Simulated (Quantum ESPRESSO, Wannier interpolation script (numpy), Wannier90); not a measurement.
# FePt: Hall response under strain, part 2 of 2

How sensitive is the Hall response of FePt to the lattice?

Quantum ESPRESSO and Wannier90; PBE, plane waves, spinors with spin–orbit coupling; Wannier interpolation.

So far. Step 6 (Berry-phase sums): On the meshes from coarse to fine the spin Hall component z:xy at 300 K reads 352, 348 and 344 (hbar/e) S/cm. The last step changes it by about 1 %, so at the Fermi energy the sum has settled for this model. Step 7 (SCF on spinors, Quantum ESPRESSO): The run ends ferromagnetic, in the typed pattern.

### Step 8. Wannier90

Level of this step: PBE plane-wave DFT on spinors with spin-orbit coupling, PseudoDojo norm-conserving fully relativistic potentials; Wannier functions (Wannier90).

Wannier90 is run for this member, with no localisation steps.

The input, w.win:

```
num_wann = 36
num_bands = 74
exclude_bands = 1-16
dis_win_max = 66.18
dis_froz_max = 23.83
dis_num_iter = 40
dis_conv_tol = 1e-7
dis_mix_ratio = 0.8
num_iter = 0
conv_tol = 1e-6
conv_window = 4
num_print_cycles = 50
guiding_centres = true
spinors = true
spn_formatted = true
write_u_matrices = true
begin projections
f=0.000000,0.000000,0.000000:s;p;d
f=0.500000,0.500000,0.500000:s;p;d
end projections
begin unit_cell_cart
ang
 2.77966055 0.00000000 0.00000000
 0.00000000 2.77966055 0.00000000
 0.00000000 0.00000000 3.57120000
end unit_cell_cart
begin atoms_frac
Fe 0.00000000 0.00000000 0.00000000
Pt 0.50000000 0.50000000 0.50000000
end atoms_frac
mp_grid = 5 5 4
begin kpoints
 0.0000000000 0.0000000000 0.0000000000
 0.0000000000 0.0000000000 0.2500000000
 0.0000000000 0.0000000000 0.5000000000
 ... (the rest of the uniform mesh)
end kpoints
```

On the command line:

```bash
OMP_NUM_THREADS=1 mpirun -n 8 wannier90.x w > wannier90.out
```

Output:

```text
[excerpt: banners, tables of k-points and intermediate centres left out]
                                    SYSTEM
                                    ------
                              Lattice Vectors (Ang)
                    a_1     2.779661   0.000000   0.000000
                    a_2     0.000000   2.779661   0.000000
                    a_3     0.000000   0.000000   3.571200
                   Unit Cell Volume:      27.59292  (Ang^3)
                        Reciprocal-Space Vectors (Ang^-1)
                    b_1     2.260415   0.000000   0.000000
[...]
 All done: wannier90 exiting
```

Hardware: 8 MPI ranks of Arm Neoverse N1, shared host.

Wannier90's subspace iteration was stopped at its cap, which is common practice; the check of the interpolation is the first test of the model.

Numbers from this step:

```
gauge-invariant spread : 23.87 Å²
diagonal spread        : 2.94e-4 Å²
off-diagonal spread    : 18.36 Å²
total spread           : 42.23 Å²
```

Interpolated by postw90 (geninterp) along a path through the zone, the model misses the run's bands near the Fermi energy by 18 meV r.m.s. (128 meV at most).

### Step 9. Berry-phase sums

The same sums are made on Wannier90's model.

The input, berry.in:

```
seed = w
model = wannier90
reduce_mesh = true
fermi_energy = 20.83097
temperature = 300
threads = 8
electrons = 18
moments = -0.000 0.000 3.038  -0.000 0.000 0.418
meshes = 35 35 28  75 75 60  110 110 88
outer_window = 10.87 66.18
frozen_window = 10.87 23.83
broadening = 0.1
plane = -0.0 -0.5 -0.5  0 1 0  0 0 1
plane_points = 61
node_window = 0.2
node_mesh = 14
```

On the command line:

```bash
python berry.py berry.in
```

Output:

```text
Wannier interpolation of Berry-phase quantities

 bands 74, functions 36, k-points 100 (5 5 4), neighbours 6
 states in the outer window: 68 to 73; frozen: 20 to 24
 subspace: Omega_I = 23.8684 A^2 [...]; least singular value of the projections 1.58e-01; [...]; share on the trial orbitals 0.9885
 total spread 42.2337 A^2
   n      centre (A)                     spread (A^2)
   1    0.0000    0.0000    0.0000     1.5442
   2    0.0000    0.0000    0.0000     1.6025
   3    0.0000    0.0000    0.0000     1.6182
   4    0.0000    0.0000    0.0000     1.6731
   5    0.0000    0.0000    0.0000     1.5469
   6    0.0000    0.0000    0.0000     1.6073
[...]
sums are averaged over 16 operations of the point group (8 with time reversal)
 Fermi level of the model for 18 electrons at 300 K: 20.8341 eV (+3 meV from the typed one)
 model ready after 18 s

 anomalous Hall conductivity at the Fermi level (S/cm)
   mesh            T = 0: yz          zx          xy    |  T: yz          zx          xy       seconds   points summed
   35   35   28          0.0         0.0      -818.6  |         0.0         0.0      -919.8      28.3     34300
   75   75   60          0.0         0.0      -923.9  |         0.0         0.0      -946.0      24.0     28800
  110  110   88          0.0         0.0      -913.6  |         0.0         0.0      -953.8      76.3     93600
 mesh 35 35 28: spin Hall z:xy x:yz y:zx     354.0     788.1     320.1; orbital    1737.0    1000.7    1079.3; Nernst   0.000   0.000  -0.797
 mesh 75 75 60: spin Hall z:xy x:yz y:zx     355.8     753.7     318.8; orbital    1747.7    1008.8    1079.4; Nernst   0.000   0.000  -1.165
 mesh 110 110 88: spin Hall z:xy x:yz y:zx     358.9     759.4     315.8; orbital    1745.8    1001.8    1080.1; Nernst   0.000   0.000  -1.107
 largest part removed by the averaging on the shifted mesh 35 35 28 (noise of model and mesh): ahc 10, shc 35, ohc 9

 at the Fermi level, T = 300 K: states below 18.000, density of states 1.464 /eV a cell
 anomalous Nernst conductivity yz zx xy (A/(m K)):     0.000     0.000    -1.107
 plasma energies xx yy zz (eV):    6.068    6.068    5.565
 spin moment of the model (muB):    0.000    0.000    3.424
 orbital moment about the atoms (muB):   0.0000   0.0000   0.1545
 spin Hall conductivity ((hbar/e) S/cm); rows current, columns field
   x         0.0        0.0        0.0
             0.0        0.0      759.4
             0.0     -315.8        0.0
   y         0.0        0.0     -759.4
             0.0        0.0        0.0
           315.8        0.0        0.0
   z         0.0      358.9        0.0
          -358.9        0.0        0.0
             0.0        0.0        0.0
 orbital (atom-centred) Hall conductivity ((hbar/e) S/cm); rows current, columns field
   x         0.0        0.0        0.0
             0.0        0.0     1001.8
             0.0    -1080.1        0.0
   y         0.0        0.0    -1001.8
             0.0        0.0        0.0
          1080.1        0.0        0.0
   z         0.0     1745.8        0.0
         -1745.8        0.0        0.0
             0.0        0.0        0.0
[...]
curvature map on 61 x 61 points: largest |Omega| x y z (A^2)        0.0      269.8     1198.4

 touching points of neighbouring bands within 0.2 eV: 21 found (13 s; the search isn't exhaustive)
    k (fractional)              lower band  E-EF (eV)  Chern number
   0.1410   0.2326   0.0000       18      -0.159 line or unresolved
   0.2326   0.1410   0.0000       18      -0.159 line or unresolved
  -0.1282  -0.2593   0.0000       18      -0.199 line or unresolved
  -0.2593  -0.1282   0.0000       18      -0.199 line or unresolved
   0.1347  -0.2744   0.0000       18      -0.187 line or unresolved
  -0.2744   0.1347   0.0000       18      -0.187 line or unresolved
   0.1653  -0.4997   0.0000       17       0.072 line or unresolved
  -0.4997   0.1653   0.0000       17       0.072 line or unresolved
  -0.1624  -0.2048   0.0000       18      -0.124 line or unresolved
   0.0553   0.4564   0.4285       18      -0.154 line or unresolved
   0.4564   0.0553   0.4285       18      -0.154 line or unresolved
   0.4564  -0.0553   0.4285       18      -0.154 line or unresolved
  -0.0553   0.4564   0.4285       18      -0.154 line or unresolved
   0.0553  -0.4564   0.4285       18      -0.154 line or unresolved
  -0.4564   0.0553   0.4285       18      -0.154 line or unresolved
   0.0553  -0.4564  -0.4285       18      -0.154 line or unresolved
  -0.4564   0.0553  -0.4285       18      -0.154 line or unresolved
  -0.4564  -0.0553  -0.4285       18      -0.154 line or unresolved
  -0.0553  -0.4564  -0.4285       18      -0.154 line or unresolved
  -0.5000  -0.5000  -0.1195       14       0.022 line or unresolved
   0.5000  -0.5000   0.3146       16       0.083 line or unresolved

 done after 170 s
```

Elapsed: 2.8 min, on 8 threads; peak memory 0.47 GiB; 19 min of CPU time.

The model follows the run's bands within 1.5 eV of the Fermi energy to 18 meV r.m.s. and 128 meV at worst, inside the 50 and 400 meV that were set as limits.

On the meshes from coarse to fine the Hall conductivity along the spin axis at 300 K reads -920, -946 and -954 S/cm. The last step changes it by under 1 %, so at the Fermi energy the sum has settled for this model.

On the meshes from coarse to fine the spin Hall component z:xy at 300 K reads 354, 356 and 359 (hbar/e) S/cm. The last step changes it by under 1 %, so at the Fermi energy the sum has settled for this model.

### Step 10. The other members

The remaining members follow the same steps, on meshes that follow the cell. Their meshes and the values on the three meshes of the zone sum are listed; a run whose values don't stand shows the reason.

```
                run  SCF mesh  Wannier mesh  finest sum  net moment (μB)  Hall value where the run is magnetic, else spin Hall, on the three meshes
axial strain -0.020     8×8×6         5×5×4  110×110×88             3.39                                                           -896, -880, -891
axial strain +0.020     8×8×6         5×5×4  110×110×88             3.32                                                           -912, -842, -824
axial strain +0.040     8×8×6         5×5×4  110×110×88             3.29                                                           -913, -917, -917
```

### Step 11. The runs together

```
                run  Hall conductivity along the spin axis (S/cm)  spin Hall conductivity ((hbar/e) S/cm)  miss along the path near the Fermi energy, r.m.s. (eV)
         unstrained                                          -825                                     344                                                  0.0183
axial strain -0.040                                          -954                                     359                                                  0.0177
axial strain -0.020                                          -891                                     343                                                  0.0172
axial strain +0.020                                          -824                                     347                                                  0.0185
axial strain +0.040                                          -917                                     363                                                   0.017
```

The runs together. The anomalous Hall conductivity by shift of the Fermi energy, zero at the neutral filling:

```
shift of the Fermi energy (eV)  unstrained (S/cm)  axial strain -0.040 (S/cm)  axial strain -0.020 (S/cm)  axial strain +0.020 (S/cm)  axial strain +0.040 (S/cm)
                          -1.5              -1232                       -1212                       -1214                       -1251                       -1302
                          -1.0              -1581                       -1403                       -1842                       -1334                       -1291
                          -0.5              -1622                        -742                        -996                       -1846                       -1784
                           0.0               -825                        -954                        -891                        -824                        -917
                           0.5                180                         120                         126                        70.1                        -119
                           1.0                267                        1396                         808                         -49                        -256
                           1.5                824                         551                         653                         880                         896
```

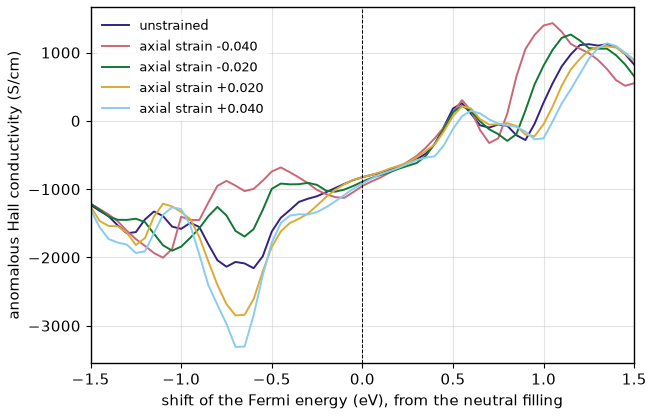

Anomalous Hall conductivity, plotted against shift of the Fermi energy.

### Step 12. A fit, tried on a run left out

If no state crosses the Fermi energy abruptly, the value should move smoothly with the strain ε, and a parabola σ = c0 + c1 ε + c2 ε² should hold the slope and its change. Runs flagged as in doubt, or whose last mesh step exceeds 10 %, are not used. The run “axial strain -0.020” is left out of the fit.

```
     ε  computed (S/cm)   fit  residual
-0.040             -954  -955         1
 0.000             -825  -816        -8
 0.020             -824  -835        11
 0.040             -917  -913        -4
```

Least squares gives c0 = -816.5, c1 = 533 and c2 = -73470 S/cm, with an r.m.s. residual of 7.4. At ε = -0.020 the fit gives (-816.5) + (533) × (-0.020) + (-73470) × (-0.020)² = -857, and the run left out has -891.

### Step 13. What came out

```
Hall conductivity along the spin axis, unstrained          : -825 S/cm
Hall conductivity along the spin axis, axial strain -0.040 : -954 S/cm
Hall conductivity along the spin axis, axial strain -0.020 : -891 S/cm
Hall conductivity along the spin axis, axial strain +0.020 : -824 S/cm
Hall conductivity along the spin axis, axial strain +0.040 : -917 S/cm
```

In words: The Hall conductivity along the spin axis spans 14 % of its largest size. Atoms moved with the cell and were not relaxed. The fit misses the run left out by 34 S/cm, a large part of the spread of 130, so this law describes the series poorly. All runs share the errors of the recipe, which such a test can't show. The net moments of the self-consistent runs, an atom, are 1.68 μB (unstrained), 1.70 μB (axial strain -0.040), 1.70 μB (axial strain -0.020), 1.66 μB (axial strain +0.020) and 1.65 μB (axial strain +0.040). The last mesh step of the sums reaches 18 S/cm, and differences under that aren't resolved. Axial strain changes the main axis by the stated share at fixed volume. Only the intrinsic part is computed; wherever there are carriers, scattering adds side-jump and skew parts of either sign. The typed magnetic state was kept.

[Logs and program files are shortened in this print: banners, set-up blocks, solver, clock and traceback lines can be left out without a mark of their own.]

[Logs are printed without paths, hosts, clocks, repeated set-up lines and the standing remarks that a program may print on its own settings, such as how far it seeks lower states.]

[Hosts, paths, dates, database ids (printed as entryN), source tags and the programs' standing remarks are cut or masked in the printed files.]

[Where a cell is said to come from a database of computed structures, the database is the Materials Project.]

[Lattice constants of own cells that a recipe calls measured were typed without a cited source.]

[This study's Quantum ESPRESSO runs used version 7.5.]
